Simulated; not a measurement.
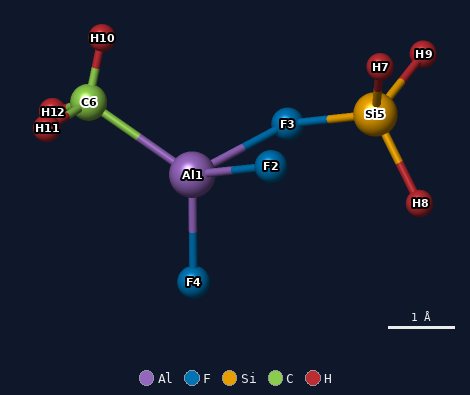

The starting structure (ball-and-stick view, seen at a tilt; atoms are numbered from 1 in the order of the input). Sticks mark near contacts.

**Run report: CH6AlF3Si, geometry relaxation**

System: CH6AlF3Si.
Method: RKS PBE0-D4/def2-TZVP.

The geometry is a transition state displaced along its imaginary mode. The reaction was set up to form Al1–C6 and F2–Si5 and to break Al1–F2 and Si5–C6 (atoms counted from 1 in the order of the input); sticks are drawn by distance alone. Figures and captions count atoms from 1; the log counts them from 0 in places.

Input
```yaml
crystal:
  periodic: [false, false, false]
  atoms:
    - {symbol: Al, position_ang: [-0.853434, -0.401870, -0.090229]}
    - {symbol: F, position_ang: [0.256078, -0.631749, 1.219348]}
    - {symbol: F, position_ang: [0.811564, -0.230493, -0.922544]}
    - {symbol: F, position_ang: [-1.377156, -1.969706, -0.573327]}
    - {symbol: Si, position_ang: [2.063279, -0.495471, 0.219457]}
    - {symbol: C, position_ang: [-1.944765, 1.170255, -0.236859]}
    - {symbol: H, position_ang: [2.325640, 0.227855, 1.492738]}
    - {symbol: H, position_ang: [2.218476, -1.994388, 0.322110]}
    - {symbol: H, position_ang: [3.104666, 0.057184, -0.742220]}
    - {symbol: H, position_ang: [-1.421825, 2.029888, -0.062256]}
    - {symbol: H, position_ang: [-2.716611, 1.063146, 0.573517]}
    - {symbol: H, position_ang: [-2.465910, 1.175449, -1.199635]}
basis:
  gaussian: {orbitals: def2-TZVP}
hamiltonian: {xc: pbe0, dispersion: d4}
relax: {f_tol: 0.005, max_steps: 200}
```

Hardware: 8 threads of Arm Neoverse V1, 23 GiB of memory available, shared host.

Command:
```bash
dft run in.yaml --threads 8 --pin off --events-out ev --progress --plain --max-ram 19148MiB
```

What the program printed
```
Functional definition: PBE0
  name "PBE0"
  cite "Adamo & Barone, J. Chem. Phys. 110, 6158 (1999) doi:10.1063/1.478522"
  cite "Perdew, Burke & Ernzerhof, Phys. Rev. Lett. 77, 3865 (1996) doi:10.1103/PhysRevLett.77.3865"
  parent pbe
  parameter a = 0.25
  parameter kappa = 0.804
  parameter beta = 0.06672455060314922
  exchange = (1 - a)*pbe_x(kappa = kappa, mu = beta*pi^2/3) + a*exact_x
  correlation = pbe_c(beta = beta)
1459 factors; their error is unknown
mean field evaluation 1: about -23745.6427 eV, gradient 7.2e1 eV
mean field evaluation 2: about -23739.9658 eV, gradient 9.3e1 eV
mean field evaluation 4: about -23754.6625 eV, gradient 3.9e0 eV
mean field evaluation 8: about -23754.6899 eV, gradient 2.9e-2 eV
mean field evaluation 16: about -23754.7618 eV, gradient 5.2e-5 eV
mean field -23754.76177039 eV, -872.9713935061 hartree, gradient 5.2e-5 eV, S^2 0.000000; 0 other end points of the search recorded, 0 dependent functions left out
the calculation of the forces begins
reference -23754.76180872 eV, -872.9713949147 hartree; 33, 33 occupied and 201, 201 virtual orbitals, 1459 factors
relax step   1: F+E_penalty+E_count = -23754.96344062 eV  Δ(F+E_penalty+E_count) = +0.000e0 eV  max|allowed force component| = 2.805e0 eV/Å  Δτ_max = 0.0000 Å  (27 SCF iters, accepted)
these checks for a lower state are left out or cut short: starts, cluster_reference, orbital_swaps, neighbouring_geometries, increment
1459 factors; their error is unknown
mean field -23754.99359679 eV, -872.9799129692 hartree, gradient 8.6e-6 eV, S^2 0.000000; 0 other end points of the search recorded, 0 dependent functions left out
[... from here on the field's lines of each further geometry are left out, up to the last ...]
relax step   2: F+E_penalty+E_count = -23755.19547341 eV  Δ(F+E_penalty+E_count) = -2.320e-1 eV  max|allowed force component| = 1.189e0 eV/Å  Δτ_max = 0.0924 Å  (30 SCF iters, accepted)
relax step   3: F+E_penalty+E_count = -23755.34375094 eV  Δ(F+E_penalty+E_count) = -1.483e-1 eV  max|allowed force component| = 4.464e-1 eV/Å  Δτ_max = 0.1999 Å  (29 SCF iters, accepted)
relax step   4: F+E_penalty+E_count = -23755.41441486 eV  Δ(F+E_penalty+E_count) = -7.066e-2 eV  max|allowed force component| = 9.146e-1 eV/Å  Δτ_max = 0.1949 Å  (29 SCF iters, accepted)
relax step   5: F+E_penalty+E_count = -23755.42079243 eV  Δ(F+E_penalty+E_count) = -6.378e-3 eV  max|allowed force component| = 9.522e-1 eV/Å  Δτ_max = 0.2000 Å  (35 SCF iters, accepted)
relax step   6: F+E_penalty+E_count = -23755.46490400 eV  Δ(F+E_penalty+E_count) = -4.411e-2 eV  max|allowed force component| = 3.127e-1 eV/Å  Δτ_max = 0.1382 Å  (28 SCF iters, accepted)
relax step   7: F+E_penalty+E_count = -23755.47917804 eV  Δ(F+E_penalty+E_count) = -1.427e-2 eV  max|allowed force component| = 1.592e-1 eV/Å  Δτ_max = 0.0539 Å  (29 SCF iters, accepted)
relax step   8: F+E_penalty+E_count = -23755.48147787 eV  Δ(F+E_penalty+E_count) = -2.300e-3 eV  max|allowed force component| = 1.031e-1 eV/Å  Δτ_max = 0.0419 Å  (30 SCF iters, accepted)
relax step   9: F+E_penalty+E_count = -23755.48222739 eV  Δ(F+E_penalty+E_count) = -7.495e-4 eV  max|allowed force component| = 8.250e-2 eV/Å  Δτ_max = 0.0239 Å  (30 SCF iters, accepted)
relax step  10: F+E_penalty+E_count = -23755.48262577 eV  Δ(F+E_penalty+E_count) = -3.984e-4 eV  max|allowed force component| = 2.354e-2 eV/Å  Δτ_max = 0.0092 Å  (31 SCF iters, accepted)
relax step  11: F+E_penalty+E_count = -23755.48281302 eV  Δ(F+E_penalty+E_count) = -1.873e-4 eV  max|allowed force component| = 1.083e-2 eV/Å  Δτ_max = 0.0128 Å  (30 SCF iters, accepted)
relax step  12: F+E_penalty+E_count = -23755.48300802 eV  Δ(F+E_penalty+E_count) = -1.950e-4 eV  max|allowed force component| = 2.026e-2 eV/Å  Δτ_max = 0.0254 Å  (30 SCF iters, accepted)
relax step  13: F+E_penalty+E_count = -23755.48318991 eV  Δ(F+E_penalty+E_count) = -1.819e-4 eV  max|allowed force component| = 2.431e-2 eV/Å  Δτ_max = 0.0355 Å  (29 SCF iters, accepted)
relax step  14: F+E_penalty+E_count = -23755.48332769 eV  Δ(F+E_penalty+E_count) = -1.378e-4 eV  max|allowed force component| = 3.690e-2 eV/Å  Δτ_max = 0.0240 Å  (30 SCF iters, accepted)
relax step  15: F+E_penalty+E_count = -23755.48344309 eV  Δ(F+E_penalty+E_count) = -1.154e-4 eV  max|allowed force component| = 4.057e-2 eV/Å  Δτ_max = 0.0223 Å  (30 SCF iters, accepted)
relax step  16: F+E_penalty+E_count = -23755.48351780 eV  Δ(F+E_penalty+E_count) = -7.471e-5 eV  max|allowed force component| = 2.999e-2 eV/Å  Δτ_max = 0.0146 Å  (30 SCF iters, accepted)
relax step  17: F+E_penalty+E_count = -23755.48357386 eV  Δ(F+E_penalty+E_count) = -5.606e-5 eV  max|allowed force component| = 1.270e-2 eV/Å  Δτ_max = 0.0141 Å  (30 SCF iters, accepted)
relax step  18: F+E_penalty+E_count = -23755.48359062 eV  Δ(F+E_penalty+E_count) = -1.676e-5 eV  max|allowed force component| = 6.230e-3 eV/Å  Δτ_max = 0.0115 Å  (29 SCF iters, accepted)
the calculation of the forces begins
reference -23755.28502728 eV, -872.9906228421 hartree; 33, 33 occupied and 201, 201 virtual orbitals, 1459 factors
relax step  19: F+E_penalty+E_count = -23755.48359827 eV  Δ(F+E_penalty+E_count) = -7.647e-6 eV  max|allowed force component| = 2.798e-3 eV/Å  Δτ_max = 0.0030 Å  (22 SCF iters, accepted)
1459 factors; their error is unknown
mean field evaluation 160: about -23755.2850 eV, gradient 2.0e-4 eV
```

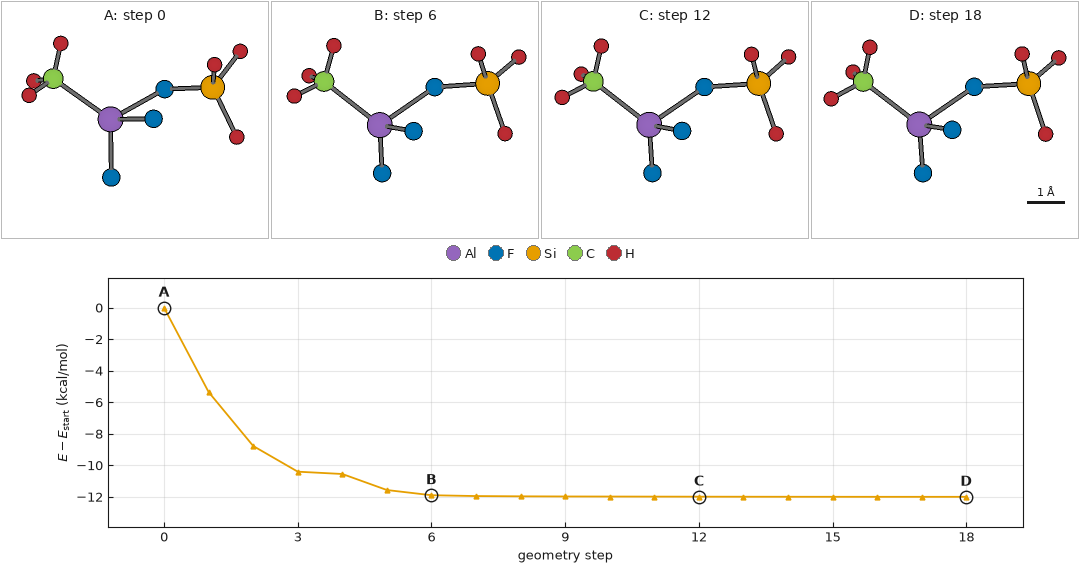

Frames of the relaxation (ball-and-stick view, seen at a tilt) above the curves, on which the letters mark them (the first geometry is step 0 here and step 1 in the log).

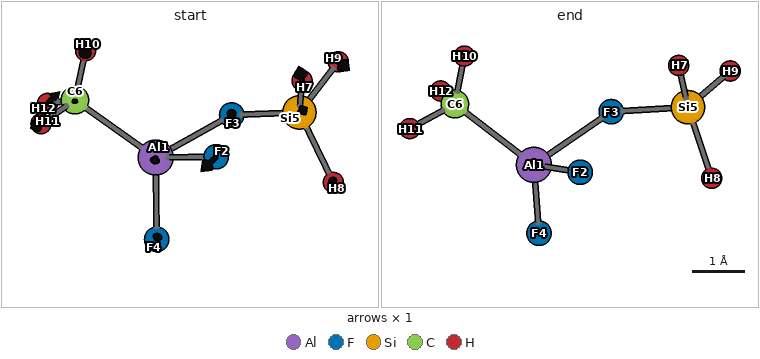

Before (left) and after (right) the relaxation, at one scale (ball-and-stick view, seen at a tilt). The black arrows give the displacements, at true length. F2 moves most after the best rigid fit: 0.52 Å. By element the largest moves are F 0.52 Å, H 0.42 Å, Si 0.25 Å, Al 0.21 Å, C 0.10 Å. Among the contacts that change: Al1–F3 1.869 → 1.974 Å, C6–H10 1.021 → 1.093 Å, Al1–F4 1.722 → 1.655 Å, Al1–F2 1.732 → 1.676 Å. Among the angles that change: F3–Si5–H7 128.6° → 107.0°, Al1–F3–Si5 109.8° → 121.8°, F2–Al1–F3 77.2° → 88.0°. Over 18 geometry steps the energy falls by 12.0 kcal/mol. The largest force component goes from 2.8 to 0.0028 eV/Å. (Atoms are counted from 1 in the order of the input.)

```
mean field -23755.28498719 eV, -872.9906213688 hartree, gradient 2.4e-5 eV, S^2 0.000000; 1 other end points of the search recorded, 0 dependent functions left out
the calculation of the forces begins
reference -23755.28502728 eV, -872.9906228421 hartree; 33, 33 occupied and 201, 201 virtual orbitals, 1459 factors
Total energy: -23755.48363836 eV, -872.9979216646 hartree
Atom 0 at    -0.932781    -0.505441     0.076332 Å, force     0.000995     0.000266     0.001611 eV/Å
Atom 1 at    -0.136191    -0.779575     1.525424 Å, force    -0.000305    -0.000383    -0.001031 eV/Å
Atom 2 at     0.825814    -0.139468    -0.741138 Å, force    -0.000012     0.000092     0.000309 eV/Å
Atom 3 at    -1.291115    -1.892754    -0.751795 Å, force    -0.000515    -0.000689    -0.000330 eV/Å
Atom 4 at     2.255591    -0.471504     0.057527 Å, force    -0.001112     0.000385    -0.001091 eV/Å
Atom 5 at    -1.974191     1.102848    -0.163513 Å, force     0.001031    -0.002199     0.001016 eV/Å
Atom 6 at     2.360977     0.486908     1.169248 Å, force     0.000284    -0.000395    -0.000145 eV/Å
Atom 7 at     2.219169    -1.887322     0.453803 Å, force     0.000367     0.000190     0.000304 eV/Å
Atom 8 at     3.261431    -0.210488    -0.993081 Å, force     0.000444     0.000065     0.000509 eV/Å
Atom 9 at    -1.484818     1.974343     0.279173 Å, force     0.001093     0.002513     0.001005 eV/Å
Atom 10 at    -2.955682     1.008199     0.309975 Å, force    -0.002249     0.000042     0.000640 eV/Å
Atom 11 at    -2.148201     1.314355    -1.221854 Å, force    -0.000023     0.000111    -0.002798 eV/Å
Dipole moment:     0.669843     0.362978    -0.063575 e Å
```

Trajectory as extended XYZ (Å, eV, eV/Å), 9 of the 19 frames kept, from step=1 to step=19
```
12
Properties=species:S:1:pos:R:3:forces:R:3 step=1 energy=-23754.96344
Al   -0.8534   -0.4019   -0.0902   -0.3125  -1.9071  -0.5194
F     0.2561   -0.6317    1.2193   -0.4948  -0.0423   0.4420
F     0.8116   -0.2305   -0.9225   -0.2365   0.3696  -0.4979
F    -1.3772   -1.9697   -0.5733    0.4072   1.5953   0.4053
Si    2.0633   -0.4955    0.2195    1.1779  -0.5971   0.0848
C    -1.9448    1.1703   -0.2369   -1.9625  -2.8053   0.3623
H     2.3256    0.2279    1.4927   -0.0252   0.1045  -0.2835
H     2.2185   -1.9944    0.3221   -0.0843   0.6708  -0.0519
H     3.1047    0.0572   -0.7422   -0.3407  -0.2756   0.3220
H    -1.4218    2.0299   -0.0623    1.3441   2.4919   0.3021
H    -2.7166    1.0631    0.5735    0.4662   0.2071  -0.7035
H    -2.4659    1.1754   -1.1996    0.0609   0.1883   0.1378
12
Properties=species:S:1:pos:R:3:forces:R:3 step=3 energy=-23755.34375
Al   -0.8552   -0.4852   -0.0954    0.0342  -0.1666   0.3776
F     0.1624   -0.7372    1.2716   -0.4394   0.0415   0.1077
F     0.8072   -0.1615   -0.8967    0.4464   0.1764  -0.0259
F    -1.3377   -1.9389   -0.7159   -0.0065   0.0746  -0.0672
Si    2.1264   -0.4666    0.1825   -0.1574  -0.1834  -0.0752
C    -1.9401    1.1059   -0.1722   -0.0142  -0.0542  -0.0818
H     2.2546    0.4441    1.3461   -0.0428  -0.0197  -0.2760
H     2.1146   -1.9160    0.4531    0.1958   0.0918  -0.0388
H     3.1832   -0.1267   -0.8029    0.0030  -0.0129   0.0294
H    -1.3603    2.0109    0.0258   -0.0130  -0.0024   0.0181
H    -2.7499    1.0603    0.5605   -0.0058   0.0241   0.0240
H    -2.4052    1.2110   -1.1564   -0.0003   0.0308   0.0081
12
Properties=species:S:1:pos:R:3:forces:R:3 step=5 energy=-23755.42079
Al   -0.9761   -0.5520    0.0991    0.3125   0.1082  -0.9522
F    -0.0991   -0.8223    1.4848   -0.0036  -0.1021   0.3506
F     0.7976   -0.1415   -0.7986    0.2080  -0.1049   0.3876
F    -1.2266   -1.8873   -0.8512   -0.1840  -0.0337   0.2453
Si    2.1936   -0.4559    0.0773   -0.1019   0.1168  -0.4021
C    -1.9421    1.0940   -0.1613   -0.3250  -0.0629   0.2057
H     2.2598    0.5181    1.1664   -0.0023   0.1353   0.1298
H     2.2022   -1.8553    0.5104   -0.0567  -0.1234  -0.0083
H     3.2312   -0.1983   -0.9437    0.0292  -0.0015   0.0105
H    -1.3385    1.9426    0.1679   -0.0068   0.0479   0.0325
H    -2.8558    1.0868    0.4465    0.0482   0.1294  -0.0615
H    -2.2464    1.2713   -1.1975    0.0825  -0.1091   0.0619
12
Properties=species:S:1:pos:R:3:forces:R:3 step=8 energy=-23755.48148
Al   -0.9316   -0.5297    0.0368   -0.0700   0.0294   0.0040
F    -0.1481   -0.8328    1.4878    0.0190  -0.0036  -0.0170
F     0.8255   -0.1644   -0.7679   -0.0513   0.0000  -0.0107
F    -1.3065   -1.8939   -0.8193    0.0003  -0.0278  -0.0036
Si    2.2339   -0.4551    0.0792    0.1031  -0.0281   0.0202
C    -1.9507    1.0986   -0.1596   -0.0146   0.0134  -0.0149
H     2.2833    0.5236    1.1771    0.0050  -0.0066   0.0033
H     2.2245   -1.8676    0.4919   -0.0024   0.0229  -0.0048
H     3.2640   -0.1847   -0.9463   -0.0038   0.0032   0.0095
H    -1.3731    1.9701    0.1616   -0.0115   0.0071  -0.0011
H    -2.8571    1.0719    0.4532    0.0130  -0.0026  -0.0138
H    -2.2641    1.2640   -1.1945    0.0130  -0.0075   0.0289
12
Properties=species:S:1:pos:R:3:forces:R:3 step=10 energy=-23755.48263
Al   -0.9404   -0.5248    0.0466    0.0053  -0.0076  -0.0205
F    -0.1541   -0.8247    1.4963    0.0009  -0.0079   0.0019
F     0.8272   -0.1654   -0.7552    0.0153   0.0012   0.0121
F    -1.3081   -1.8931   -0.8097   -0.0015   0.0153   0.0206
Si    2.2478   -0.4601    0.0755   -0.0235   0.0046  -0.0147
C    -1.9590    1.1026   -0.1622   -0.0096  -0.0060   0.0089
H     2.3053    0.5064    1.1834    0.0051   0.0034   0.0047
H     2.2382   -1.8740    0.4789    0.0022  -0.0058  -0.0007
H     3.2684   -0.1793   -0.9555    0.0019  -0.0004   0.0004
H    -1.3940    1.9781    0.1692    0.0022   0.0026   0.0006
H    -2.8757    1.0693    0.4342    0.0005  -0.0020  -0.0064
H    -2.2556    1.2650   -1.2013    0.0012   0.0026  -0.0070
12
Properties=species:S:1:pos:R:3:forces:R:3 step=12 energy=-23755.48301
Al   -0.9392   -0.5182    0.0560   -0.0031  -0.0069   0.0098
F    -0.1543   -0.8166    1.5069    0.0000   0.0031  -0.0050
F     0.8284   -0.1574   -0.7445   -0.0175   0.0086  -0.0179
F    -1.3093   -1.8912   -0.7908    0.0047   0.0049   0.0016
Si    2.2533   -0.4633    0.0707    0.0138  -0.0037   0.0203
C    -1.9643    1.1037   -0.1648    0.0039   0.0081  -0.0015
H     2.3254    0.4933    1.1871    0.0002  -0.0035  -0.0065
H     2.2404   -1.8806    0.4633   -0.0010  -0.0008  -0.0003
H     3.2677   -0.1796   -0.9656    0.0000   0.0006  -0.0010
H    -1.4167    1.9825    0.1874   -0.0084  -0.0113  -0.0012
H    -2.8970    1.0563    0.4053    0.0037   0.0014  -0.0047
H    -2.2344    1.2711   -1.2110    0.0039  -0.0004   0.0066
12
Properties=species:S:1:pos:R:3:forces:R:3 step=15 energy=-23755.48344
Al   -0.9338   -0.5077    0.0726   -0.0007   0.0001  -0.0042
F    -0.1411   -0.7894    1.5222    0.0005   0.0018   0.0001
F     0.8270   -0.1366   -0.7387   -0.0023  -0.0022   0.0006
F    -1.2901   -1.8912   -0.7630    0.0003   0.0023   0.0017
Si    2.2550   -0.4704    0.0622    0.0030   0.0046  -0.0029
C    -1.9729    1.1026   -0.1649   -0.0303   0.0248   0.0037
H     2.3556    0.4822    1.1795   -0.0016  -0.0043   0.0012
H     2.2207   -1.8890    0.4489    0.0001   0.0032   0.0017
H     3.2634   -0.1996   -0.9835    0.0002  -0.0029  -0.0001
H    -1.4635    1.9806    0.2438   -0.0164  -0.0269  -0.0128
H    -2.9400    1.0250    0.3434    0.0406   0.0032  -0.0231
H    -2.1803    1.2935   -1.2223    0.0067  -0.0035   0.0342
12
Properties=species:S:1:pos:R:3:forces:R:3 step=17 energy=-23755.48357
Al   -0.9325   -0.5056    0.0739    0.0006  -0.0020  -0.0008
F    -0.1370   -0.7808    1.5234   -0.0004  -0.0016   0.0000
F     0.8268   -0.1372   -0.7412    0.0028  -0.0017   0.0005
F    -1.2885   -1.8922   -0.7568    0.0000   0.0029   0.0022
Si    2.2554   -0.4716    0.0588   -0.0011   0.0037   0.0033
C    -1.9747    1.1024   -0.1637   -0.0051   0.0127  -0.0008
H     2.3602    0.4850    1.1722   -0.0003   0.0013   0.0000
H     2.2174   -1.8876    0.4542    0.0006  -0.0012  -0.0032
H     3.2633   -0.2093   -0.9895   -0.0015  -0.0020  -0.0010
H    -1.4784    1.9762    0.2679   -0.0061  -0.0101  -0.0045
H    -2.9508    1.0127    0.3224    0.0087   0.0005  -0.0051
H    -2.1610    1.3081   -1.2215    0.0018  -0.0024   0.0094
12
Properties=species:S:1:pos:R:3:forces:R:3 step=19 energy=-23755.48360
Al   -0.9328   -0.5054    0.0763    0.0010   0.0003   0.0016
F    -0.1362   -0.7796    1.5254   -0.0003  -0.0004  -0.0010
F     0.8258   -0.1395   -0.7411    0.0000   0.0001   0.0003
F    -1.2911   -1.8928   -0.7518   -0.0005  -0.0007  -0.0003
Si    2.2556   -0.4715    0.0575   -0.0011   0.0004  -0.0011
C    -1.9742    1.1028   -0.1635    0.0010  -0.0022   0.0010
H     2.3610    0.4869    1.1692    0.0003  -0.0004  -0.0001
H     2.2192   -1.8873    0.4538    0.0004   0.0002   0.0003
H     3.2614   -0.2105   -0.9931    0.0004   0.0001   0.0005
H    -1.4848    1.9743    0.2792    0.0011   0.0025   0.0010
H    -2.9557    1.0082    0.3100   -0.0022   0.0000   0.0006
H    -2.1482    1.3144   -1.2219    0.0000   0.0001  -0.0028
```

Results in brief

- outcome: converged
- total energy: −23755.4836 eV
- mean-field energy: −23755.2850 eV
- dispersion energy: −0.1986 eV
- SCF solution under orbital rotations: stable
- largest force (length of the vector) at the end: 0.003 eV/Å
- dipole moment: 3.67 D
- wall time: 54 s (CPU time 6.4 min)
- peak memory: 0.76 GiB
